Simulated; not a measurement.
# LiNiPO₄: contact shifts fall as the crystal warms

LiNiPO₄, orthorhombic, space group Pnma (No. 62). Each Ni ion has spin 1; the little of its spin density that sits at the other nuclei shifts their NMR lines. That density was computed with PBEsol (U = 5 eV on Ni), relaxed atoms and all moments parallel, and scaled down to the polarisation that a field gives above the ordering temperature, as S(S + 1)/(T − θ), with the Weiss constant θ = −60 K measured in “Simulation of NMR Fermi contact shifts for Lithium battery materials: the need of an efficient hybrid functional approach” (2012, arXiv:1204.1138), which quotes earlier work.

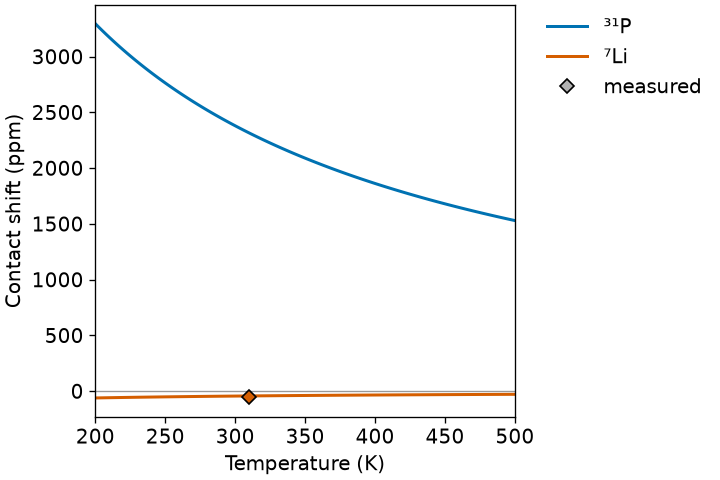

Of the nuclei drawn, P shifts most, from 3060 ppm at 220 K to 1590 ppm at 480 K. With θ below zero the shifts fall more slowly than 1/T; plotted as 1/shift against T, they would give straight lines that meet the axis at −60 K. O is not drawn. Measured: −49 ppm for ⁷Li at 310 K (−43 ppm here), in “Simulation of NMR Fermi contact shifts for Lithium battery materials: the need of an efficient hybrid functional approach” (2012, arXiv:1204.1138), which quotes earlier work. Where the shift is negative, as on Li, the spin density at the nucleus points against the moments. Ordinary chemical shifts hardly change with temperature, so such a plot tells the two apart. Orbital shifts and those from an anisotropic g aren't included.

Measured cost: 45 s on 8 threads of Intel Xeon at 2.80GHz (Skylake/Cascade Lake), shared host (SCF and fields at the nuclei, PBEsol+U, spin-polarised, LiNiPO4, 28 atoms, k-mesh 3×4×5, cutoff 420 eV).
